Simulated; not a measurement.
# NaAs (singlet): PBE, BLYP, r2SCAN, B97M-V, PBE0, B3LYP, wB97M-V, B2PLYP over vertical spin and charge gaps, def2-QZVPP

Aim: run NaAs (singlet) with these functionals over vertical spin and charge gaps, and hold them against the top wave-function level at the same points.

Program: an electronic-structure code, Gaussian basis. Level of theory: def2-QZVPP, all electrons in the functionals, frozen cores in the correlation of double hybrids and RPA. These are calculated values, not measurements.

The runs, in order: PBE, BLYP, r2SCAN, B97M-V, PBE0, B3LYP, wB97M-V, B2PLYP, at charge 0, singlet; charge 0, triplet; charge 1, doublet.

6 further runs of the same task are left out: 6 set aside as unsound or not needed.

### 1 The system

The geometry is a PBE0/def2-TZVP stationary point (not a proven minimum). No spin-orbit coupling is included. The filled d shell of As may be among the frozen orbitals whatever the setting's name suggests; the logs give the count.

2 atoms, charge 0, spin multiplicity 1.

Atoms are counted from 1 here; the program's logs count them from 0.

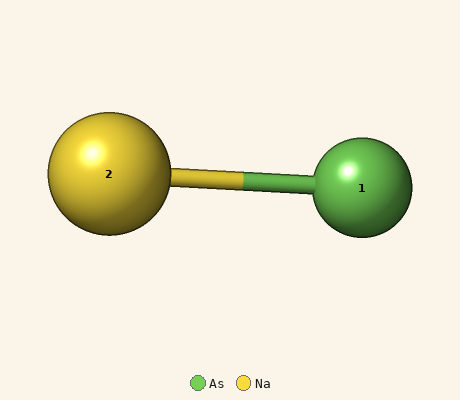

The structure; arsenic green, sodium yellow; atoms are numbered from 1 in the order of the file.

No dispersion term is added; B97M-V, wB97M-V hold VV10 nonlocal correlation. B3LYP takes the VWN-RPA correlation.

The geometry shown and the zero of energy belong to the point charge 0, singlet. The yardstick, RCCSD(T), and other wave-function levels (R restricted, U unrestricted, valence and pair active spaces) come from earlier runs.

### 2 PBE, charge 0, singlet

Input file in.yaml:

```yaml
crystal:
  periodic: [false, false, false]
  atoms:
    - {symbol: As, position_ang: [0.000000, 0.000000, 0.000000]}
    - {symbol: Na, position_ang: [0.000000, 0.000000, 2.716500]}
basis:
  gaussian: {orbitals: "def2-QZVPP.json"}
magnetization: {spin_polarized: true, initial_magnetization: 0}
hamiltonian: {xc: {name: PBE}}
output: {orbitals: {seedname: orbitals}}
```

Command:

```
$ dft run in.yaml --threads 1 --pin off --events-out ev --progress --plain --max-ram 2393MiB
```

What it wrote:

```text
Functional definition: PBE
  name "PBE"
  cite "Perdew, Burke & Ernzerhof, Phys. Rev. Lett. 77, 3865 (1996) doi:10.1103/PhysRevLett.77.3865"
  parent pbe
  parameter kappa = 0.804
  parameter beta = 0.06672455060314922
  exchange = pbe_x(kappa = kappa, mu = beta*pi^2/3)
  correlation = pbe_c(beta = beta)
830 factors; their error is unknown
mean field evaluation 1: about -65243.0081 eV, gradient 1.4e1 eV
mean field evaluation 2: about -65232.5559 eV, gradient 3.0e1 eV
mean field evaluation 4: about -65244.4787 eV, gradient 5.5e0 eV
mean field evaluation 8: about -65244.4130 eV, gradient 6.5e0 eV
mean field evaluation 16: about -65244.9893 eV, gradient 1.7e0 eV
mean field evaluation 32: about -65244.3783 eV, gradient 8.3e0 eV
mean field evaluation 64: about -65245.2869 eV, gradient 5.1e0 eV
mean field evaluation 96: about -65245.1727 eV, gradient 1.5e0 eV
mean field evaluation 128: about -65244.5814 eV, gradient 5.2e0 eV
mean field -65245.54765004 eV, -2397.7296511183 hartree, gradient 1.4e-5 eV, S^2 1.006509; 13 other end points of the search recorded, 0 dependent functions left out
reference -65245.54770086 eV, -2397.7296529858 hartree; 22, 22 occupied and 125, 125 virtual orbitals, 830 factors
Total energy: -65245.54770086 eV, -2397.7296529858 hartree
```

Wall time 31 s (1 thread of Arm Neoverse V2, shared host); peak memory 0.32 GiB.

From the report: ⟨S²⟩ of the determinant 1.007 (pure singlet: 0.00). The determinant is far from a pure spin state, so its energy mixes those of several spin states (harmless only where they are near-degenerate, as at dissociation).

### 3 PBE, charge 0, triplet

in.yaml, as its differences from that of step 2:

```diff
@@ -7,3 +7,3 @@
   gaussian: {orbitals: "def2-QZVPP.json"}
-magnetization: {spin_polarized: true, initial_magnetization: 0}
+magnetization: {spin_polarized: true, initial_magnetization: 2}
 hamiltonian: {xc: {name: PBE}}
```

Launched as before.

What it wrote:

```text
Functional definition: PBE
  name "PBE"
  cite "Perdew, Burke & Ernzerhof, Phys. Rev. Lett. 77, 3865 (1996) doi:10.1103/PhysRevLett.77.3865"
  parent pbe
  parameter kappa = 0.804
  parameter beta = 0.06672455060314922
  exchange = pbe_x(kappa = kappa, mu = beta*pi^2/3)
  correlation = pbe_c(beta = beta)
830 factors; their error is unknown
mean field evaluation 1: about -65244.3646 eV, gradient 1.3e1 eV
mean field evaluation 2: about -65234.2879 eV, gradient 2.8e1 eV
mean field evaluation 4: about -65245.8373 eV, gradient 1.6e0 eV
mean field evaluation 8: about -65245.8538 eV, gradient 1.4e-1 eV
mean field evaluation 16: about -65245.8539 eV, gradient 2.2e-5 eV
mean field evaluation 32: about -65243.2828 eV, gradient 7.8e0 eV
mean field -65245.85386167 eV, -2397.7409041883 hartree, gradient 2.2e-5 eV, S^2 2.021508; 6 other end points of the search recorded, 0 dependent functions left out
reference -65245.85391192 eV, -2397.7409060348 hartree; 23, 21 occupied and 124, 126 virtual orbitals, 830 factors
Total energy: -65245.85391192 eV, -2397.7409060348 hartree
```

Run time: 9.5 s. Hardware: 1 thread of Arm Neoverse V2, shared host; peak memory 0.27 GiB.

From the report: ⟨S²⟩ of the determinant 2.022 (pure triplet: 2.00).

From charge 0, singlet: -29.5 kJ/mol.

### 4 PBE, charge 1, doublet

in.yaml, as its differences from that of step 3:

```diff
@@ -7,3 +7,4 @@
   gaussian: {orbitals: "def2-QZVPP.json"}
-magnetization: {spin_polarized: true, initial_magnetization: 2}
+total_charge: 1
+magnetization: {spin_polarized: true, initial_magnetization: 1}
 hamiltonian: {xc: {name: PBE}}
```

The command is unchanged.

What it wrote (excerpt; [...] marks lines left out):

```text
Functional definition: PBE
  name "PBE"
  cite "Perdew, Burke & Ernzerhof, Phys. Rev. Lett. 77, 3865 (1996) doi:10.1103/PhysRevLett.77.3865"
  parent pbe
[...]
830 factors; their error is unknown
[...]
mean field -65238.75932604 eV, -2397.4801848128 hartree, gradient 9.4e-6 eV, S^2 1.670010; 17 other end points of the search recorded, 0 dependent functions left out
reference -65238.75936432 eV, -2397.4801862193 hartree; 22, 21 occupied and 125, 126 virtual orbitals, 830 factors
Total energy: -65238.75936432 eV, -2397.4801862193 hartree
```

It took 38 s on 1 thread of Arm Neoverse V2, shared host; peak memory 0.33 GiB.

From the report: ⟨S²⟩ of the determinant 1.670 (pure doublet: 0.75). The determinant is far from a pure spin state, so its energy mixes those of several spin states (harmless only where they are near-degenerate, as at dissociation).

From charge 0, singlet: +655.0 kJ/mol.

### 5 BLYP, charge 0, singlet

Input file in.yaml:

```yaml
crystal:
  periodic: [false, false, false]
  atoms:
    - {symbol: As, position_ang: [0.000000, 0.000000, 0.000000]}
    - {symbol: Na, position_ang: [0.000000, 0.000000, 2.716500]}
basis:
  gaussian: {orbitals: "def2-QZVPP.json"}
magnetization: {spin_polarized: true, initial_magnetization: 0}
hamiltonian: {xc: {name: BLYP}}
```

Launched as before.

What it wrote (excerpt; [...] marks lines left out):

```text
Functional definition: BLYP
  name "BLYP"
  cite "Becke, Phys. Rev. A 38, 3098 (1988) doi:10.1103/PhysRevA.38.3098"
  cite "Lee, Yang & Parr, Phys. Rev. B 37, 785 (1988) doi:10.1103/PhysRevB.37.785"
[...]
830 factors; their error is unknown
[...]
mean field -65259.41425328 eV, -2398.2392393884 hartree, gradient 1.6e-5 eV, S^2 1.004388; 14 other end points of the search recorded, 0 dependent functions left out
reference -65259.41452676 eV, -2398.2392494384 hartree; 22, 22 occupied and 125, 125 virtual orbitals, 830 factors
Total energy: -65259.41452676 eV, -2398.2392494384 hartree
```

Run time: 39 s. Hardware: 1 thread of Arm Neoverse V2, shared host; peak memory 0.32 GiB.

From the report: ⟨S²⟩ of the determinant 1.004 (pure singlet: 0.00). The determinant is far from a pure spin state, so its energy mixes those of several spin states (harmless only where they are near-degenerate, as at dissociation).

### 6 BLYP, charge 0, triplet

in.yaml, as its differences from that of step 5:

```diff
@@ -7,3 +7,3 @@
   gaussian: {orbitals: "def2-QZVPP.json"}
-magnetization: {spin_polarized: true, initial_magnetization: 0}
+magnetization: {spin_polarized: true, initial_magnetization: 2}
 hamiltonian: {xc: {name: BLYP}}
```

Same command.

What it wrote:

```text
Functional definition: BLYP
  name "BLYP"
  cite "Becke, Phys. Rev. A 38, 3098 (1988) doi:10.1103/PhysRevA.38.3098"
  cite "Lee, Yang & Parr, Phys. Rev. B 37, 785 (1988) doi:10.1103/PhysRevB.37.785"
  parameter beta = 0.0042
  parameter a = 0.04918
  parameter b = 0.132
  parameter c = 0.2533
  parameter d = 0.349
  exchange = b88_x(beta = beta)
  correlation = lyp_c(a = a, b = b, c = c, d = d)
830 factors; their error is unknown
mean field evaluation 1: about -65258.0032 eV, gradient 1.4e1 eV
mean field evaluation 2: about -65245.0877 eV, gradient 3.1e1 eV
mean field evaluation 4: about -65259.6283 eV, gradient 1.7e0 eV
mean field evaluation 8: about -65259.6450 eV, gradient 1.5e-1 eV
mean field evaluation 16: about -65259.6450 eV, gradient 2.0e-5 eV
mean field evaluation 32: about -65258.6401 eV, gradient 5.2e0 eV
mean field -65259.64503943 eV, -2398.2477206230 hartree, gradient 2.0e-5 eV, S^2 2.015918; 5 other end points of the search recorded, 0 dependent functions left out
reference -65259.64531164 eV, -2398.2477306263 hartree; 23, 21 occupied and 124, 126 virtual orbitals, 830 factors
Total energy: -65259.64531164 eV, -2398.2477306263 hartree
```

It took 12 s on 1 thread of Arm Neoverse V2, shared host; peak memory 0.31 GiB.

From the report: ⟨S²⟩ of the determinant 2.016 (pure triplet: 2.00).

From charge 0, singlet: -22.3 kJ/mol.

### 7 BLYP, charge 1, doublet

in.yaml, as its differences from that of step 6:

```diff
@@ -7,3 +7,4 @@
   gaussian: {orbitals: "def2-QZVPP.json"}
-magnetization: {spin_polarized: true, initial_magnetization: 2}
+total_charge: 1
+magnetization: {spin_polarized: true, initial_magnetization: 1}
 hamiltonian: {xc: {name: BLYP}}
```

The command is unchanged.

What it wrote (excerpt; [...] marks lines left out):

```text
Functional definition: BLYP
  name "BLYP"
  cite "Becke, Phys. Rev. A 38, 3098 (1988) doi:10.1103/PhysRevA.38.3098"
  cite "Lee, Yang & Parr, Phys. Rev. B 37, 785 (1988) doi:10.1103/PhysRevB.37.785"
[...]
830 factors; their error is unknown
[...]
mean field -65252.67315936 eV, -2397.9915087562 hartree, gradient 3.0e-6 eV, S^2 1.651209; 17 other end points of the search recorded, 0 dependent functions left out
reference -65252.67343058 eV, -2397.9915187231 hartree; 22, 21 occupied and 125, 126 virtual orbitals, 830 factors
Total energy: -65252.67343058 eV, -2397.9915187231 hartree
```

Wall time 47 s (1 thread of Arm Neoverse V2, shared host); peak memory 0.32 GiB.

From the report: ⟨S²⟩ of the determinant 1.651 (pure doublet: 0.75). The determinant is far from a pure spin state, so its energy mixes those of several spin states (harmless only where they are near-degenerate, as at dissociation).

From charge 0, singlet: +650.4 kJ/mol.

### 8 r2SCAN, charge 0, singlet

Input file in.yaml:

```yaml
crystal:
  periodic: [false, false, false]
  atoms:
    - {symbol: As, position_ang: [0.000000, 0.000000, 0.000000]}
    - {symbol: Na, position_ang: [0.000000, 0.000000, 2.716500]}
basis:
  gaussian: {orbitals: "def2-QZVPP.json"}
magnetization: {spin_polarized: true, initial_magnetization: 0}
hamiltonian: {xc: {name: r2SCAN}}
```

Same command.

What it wrote (excerpt; [...] marks lines left out):

```text
Functional definition: r2SCAN
  name "r2SCAN"
  cite "Furness, Kaplan, Ning, Perdew & Sun, J. Phys. Chem. Lett. 11, 8208 (2020) doi:10.1021/acs.jpclett.0c02405"
  cite "Furness, Kaplan, Ning, Perdew & Sun, J. Phys. Chem. Lett. 11, 9248 (2020) doi:10.1021/acs.jpclett.0c03077"
  parent r2scan
[...]
830 factors; their error is unknown
[...]
mean field -65256.70105252 eV, -2398.1395310995 hartree, gradient 5.5e-6 eV, S^2 1.013834; 11 other end points of the search recorded, 0 dependent functions left out
reference -65256.70108472 eV, -2398.1395322828 hartree; 22, 22 occupied and 125, 125 virtual orbitals, 830 factors
Total energy: -65256.70108472 eV, -2398.1395322828 hartree
```

Wall time 68 s (1 thread of Arm Neoverse V2, shared host); peak memory 0.37 GiB.

From the report: ⟨S²⟩ of the determinant 1.014 (pure singlet: 0.00). The determinant is far from a pure spin state, so its energy mixes those of several spin states (harmless only where they are near-degenerate, as at dissociation).

### 9 r2SCAN, charge 0, triplet

in.yaml, as its differences from that of step 8:

```diff
@@ -7,3 +7,3 @@
   gaussian: {orbitals: "def2-QZVPP.json"}
-magnetization: {spin_polarized: true, initial_magnetization: 0}
+magnetization: {spin_polarized: true, initial_magnetization: 2}
 hamiltonian: {xc: {name: r2SCAN}}
```

Same command.

What it wrote (excerpt; [...] marks lines left out):

```text
Functional definition: r2SCAN
  name "r2SCAN"
  cite "Furness, Kaplan, Ning, Perdew & Sun, J. Phys. Chem. Lett. 11, 8208 (2020) doi:10.1021/acs.jpclett.0c02405"
  cite "Furness, Kaplan, Ning, Perdew & Sun, J. Phys. Chem. Lett. 11, 9248 (2020) doi:10.1021/acs.jpclett.0c03077"
  parent r2scan
[...]
830 factors; their error is unknown
[...]
mean field -65256.97927695 eV, -2398.1497556587 hartree, gradient 1.5e-5 eV, S^2 2.028351; 6 other end points of the search recorded, 0 dependent functions left out
reference -65256.97930956 eV, -2398.1497568572 hartree; 23, 21 occupied and 124, 126 virtual orbitals, 830 factors
Total energy: -65256.97930956 eV, -2398.1497568572 hartree
```

It took 22 s on 1 thread of Arm Neoverse V2, shared host; peak memory 0.32 GiB.

From the report: ⟨S²⟩ of the determinant 2.028 (pure triplet: 2.00).

From charge 0, singlet: -26.8 kJ/mol.

### 10 r2SCAN, charge 1, doublet

in.yaml, as its differences from that of step 9:

```diff
@@ -7,3 +7,4 @@
   gaussian: {orbitals: "def2-QZVPP.json"}
-magnetization: {spin_polarized: true, initial_magnetization: 2}
+total_charge: 1
+magnetization: {spin_polarized: true, initial_magnetization: 1}
 hamiltonian: {xc: {name: r2SCAN}}
```

Launched as before.

What it wrote (excerpt; [...] marks lines left out):

```text
Functional definition: r2SCAN
  name "r2SCAN"
  cite "Furness, Kaplan, Ning, Perdew & Sun, J. Phys. Chem. Lett. 11, 8208 (2020) doi:10.1021/acs.jpclett.0c02405"
  cite "Furness, Kaplan, Ning, Perdew & Sun, J. Phys. Chem. Lett. 11, 9248 (2020) doi:10.1021/acs.jpclett.0c03077"
  parent r2scan
[...]
830 factors; their error is unknown
[...]
mean field -65250.09136752 eV, -2397.8966296561 hartree, gradient 2.3e-6 eV, S^2 1.719023; 14 other end points of the search recorded, 0 dependent functions left out
reference -65250.09138217 eV, -2397.8966301944 hartree; 22, 21 occupied and 125, 126 virtual orbitals, 830 factors
Total energy: -65250.09138217 eV, -2397.8966301944 hartree
```

Wall time 76 s (1 thread of Arm Neoverse V2, shared host); peak memory 0.37 GiB.

From the report: ⟨S²⟩ of the determinant 1.719 (pure doublet: 0.75). The determinant is far from a pure spin state, so its energy mixes those of several spin states (harmless only where they are near-degenerate, as at dissociation).

From charge 0, singlet: +637.7 kJ/mol.

### 11 B97M-V, charge 0, singlet

Input file in.yaml:

```yaml
crystal:
  periodic: [false, false, false]
  atoms:
    - {symbol: As, position_ang: [0.000000, 0.000000, 0.000000]}
    - {symbol: Na, position_ang: [0.000000, 0.000000, 2.716500]}
basis:
  gaussian: {orbitals: "def2-QZVPP.json"}
magnetization: {spin_polarized: true, initial_magnetization: 0}
hamiltonian: {xc: {name: B97M-V}}
```

The command is unchanged.

What it wrote (excerpt; [...] marks lines left out):

```text
Functional definition: B97M-V
  name "B97M-V"
  cite "Mardirossian & Head-Gordon, J. Chem. Phys. 142, 074111 (2015) doi:10.1063/1.4907719"
  cite "Becke, J. Chem. Phys. 107, 8554 (1997) doi:10.1063/1.475007"
  cite "Vydrov & Van Voorhis, J. Chem. Phys. 133, 244103 (2010) doi:10.1063/1.3521275"
  # Of w^i u^j: cxij and so on, Table III.
[...]
  gx(w, u) = cx00 + cx01*u + cx02*u^2 + (cx10 + cx11*u)*w
  gss(w, u) = css00 + css02*u^2 + css10*w + (css32*w^3 + css42*w^4)*u^2
  gos(w, u) = cos00 + cos01*u + cos03*u^3 + cos10*w + cos32*w^3*u^2
[...]
      + integral(e_c_pw_mod_opposite_spin*gos(b97_w_opposite, b97_u_opposite)) + vv10(b, c)
830 factors; their error is unknown
[...]
mean field -65245.24058765 eV, -2397.7183667835 hartree, gradient 6.1e-6 eV, S^2 1.009180; 12 other end points of the search recorded, 0 dependent functions left out
reference -65245.24066253 eV, -2397.7183695355 hartree; 22, 22 occupied and 125, 125 virtual orbitals, 830 factors
Total energy: -65245.24066253 eV, -2397.7183695355 hartree
```

Wall time 2 min (1 thread of Arm Neoverse V2, shared host); peak memory 0.46 GiB.

From the report: ⟨S²⟩ of the determinant 1.009 (pure singlet: 0.00). The determinant is far from a pure spin state, so its energy mixes those of several spin states (harmless only where they are near-degenerate, as at dissociation).

### 12 B97M-V, charge 0, triplet

in.yaml, as its differences from that of step 11:

```diff
@@ -7,3 +7,3 @@
   gaussian: {orbitals: "def2-QZVPP.json"}
-magnetization: {spin_polarized: true, initial_magnetization: 0}
+magnetization: {spin_polarized: true, initial_magnetization: 2}
 hamiltonian: {xc: {name: B97M-V}}
```

Launched as before.

What it wrote (excerpt; [...] marks lines left out):

```text
Functional definition: B97M-V
  name "B97M-V"
  cite "Mardirossian & Head-Gordon, J. Chem. Phys. 142, 074111 (2015) doi:10.1063/1.4907719"
  cite "Becke, J. Chem. Phys. 107, 8554 (1997) doi:10.1063/1.475007"
  cite "Vydrov & Van Voorhis, J. Chem. Phys. 133, 244103 (2010) doi:10.1063/1.3521275"
  # Of w^i u^j: cxij and so on, Table III.
[...]
  gx(w, u) = cx00 + cx01*u + cx02*u^2 + (cx10 + cx11*u)*w
  gss(w, u) = css00 + css02*u^2 + css10*w + (css32*w^3 + css42*w^4)*u^2
  gos(w, u) = cos00 + cos01*u + cos03*u^3 + cos10*w + cos32*w^3*u^2
[...]
      + integral(e_c_pw_mod_opposite_spin*gos(b97_w_opposite, b97_u_opposite)) + vv10(b, c)
830 factors; their error is unknown
[...]
mean field -65245.56772722 eV, -2397.7303889411 hartree, gradient 2.2e-5 eV, S^2 2.037863; 5 other end points of the search recorded, 0 dependent functions left out
reference -65245.56780047 eV, -2397.7303916331 hartree; 23, 21 occupied and 124, 126 virtual orbitals, 830 factors
Total energy: -65245.56780047 eV, -2397.7303916331 hartree
```

It took 36 s on 1 thread of Arm Neoverse V2, shared host; peak memory 0.42 GiB.

From the report: ⟨S²⟩ of the determinant 2.038 (pure triplet: 2.00).

From charge 0, singlet: -31.6 kJ/mol.

### 13 B97M-V, charge 1, doublet

in.yaml, as its differences from that of step 12:

```diff
@@ -7,3 +7,4 @@
   gaussian: {orbitals: "def2-QZVPP.json"}
-magnetization: {spin_polarized: true, initial_magnetization: 2}
+total_charge: 1
+magnetization: {spin_polarized: true, initial_magnetization: 1}
 hamiltonian: {xc: {name: B97M-V}}
```

The command is unchanged.

What it wrote (excerpt; [...] marks lines left out):

```text
Functional definition: B97M-V
  name "B97M-V"
  cite "Mardirossian & Head-Gordon, J. Chem. Phys. 142, 074111 (2015) doi:10.1063/1.4907719"
  cite "Becke, J. Chem. Phys. 107, 8554 (1997) doi:10.1063/1.475007"
  cite "Vydrov & Van Voorhis, J. Chem. Phys. 133, 244103 (2010) doi:10.1063/1.3521275"
  # Of w^i u^j: cxij and so on, Table III.
[...]
  gx(w, u) = cx00 + cx01*u + cx02*u^2 + (cx10 + cx11*u)*w
  gss(w, u) = css00 + css02*u^2 + css10*w + (css32*w^3 + css42*w^4)*u^2
  gos(w, u) = cos00 + cos01*u + cos03*u^3 + cos10*w + cos32*w^3*u^2
[...]
      + integral(e_c_pw_mod_opposite_spin*gos(b97_w_opposite, b97_u_opposite)) + vv10(b, c)
830 factors; their error is unknown
[...]
mean field -65238.57431387 eV, -2397.4733857409 hartree, gradient 1.0e-5 eV, S^2 1.656717; 15 other end points of the search recorded, 0 dependent functions left out
reference -65238.57436662 eV, -2397.4733876792 hartree; 22, 21 occupied and 125, 126 virtual orbitals, 830 factors
Total energy: -65238.57436662 eV, -2397.4733876792 hartree
```

Wall time 1.9 min (1 thread of Arm Neoverse V2, shared host); peak memory 0.46 GiB.

From the report: ⟨S²⟩ of the determinant 1.657 (pure doublet: 0.75). The determinant is far from a pure spin state, so its energy mixes those of several spin states (harmless only where they are near-degenerate, as at dissociation).

From charge 0, singlet: +643.2 kJ/mol.

### 14 PBE0, charge 0, singlet

Input file in.yaml:

```yaml
crystal:
  periodic: [false, false, false]
  atoms:
    - {symbol: As, position_ang: [0.000000, 0.000000, 0.000000]}
    - {symbol: Na, position_ang: [0.000000, 0.000000, 2.716500]}
basis:
  gaussian: {orbitals: "def2-QZVPP.json"}
magnetization: {spin_polarized: true, initial_magnetization: 0}
hamiltonian: {xc: {name: PBE0}}
output: {orbitals: {seedname: orbitals}}
```

The command is unchanged.

What it wrote (excerpt; [...] marks lines left out):

```text
Functional definition: PBE0
  name "PBE0"
  cite "Adamo & Barone, J. Chem. Phys. 110, 6158 (1999) doi:10.1063/1.478522"
  cite "Perdew, Burke & Ernzerhof, Phys. Rev. Lett. 77, 3865 (1996) doi:10.1103/PhysRevLett.77.3865"
  parent pbe
[...]
899 factors; their error is unknown
[...]
mean field -65247.61689545 eV, -2397.8056944845 hartree, gradient 1.8e-5 eV, S^2 1.009700; 10 other end points of the search recorded, 0 dependent functions left out
reference -65247.61693401 eV, -2397.8056959016 hartree; 22, 22 occupied and 125, 125 virtual orbitals, 899 factors
Total energy: -65247.61693401 eV, -2397.8056959016 hartree
```

Run time: 36 s. Hardware: 1 thread of Arm Neoverse V2, shared host; peak memory 0.46 GiB.

From the report: ⟨S²⟩ of the determinant 1.010 (pure singlet: 0.00). The determinant is far from a pure spin state, so its energy mixes those of several spin states (harmless only where they are near-degenerate, as at dissociation).

(Part 1 of 2 ends here.)
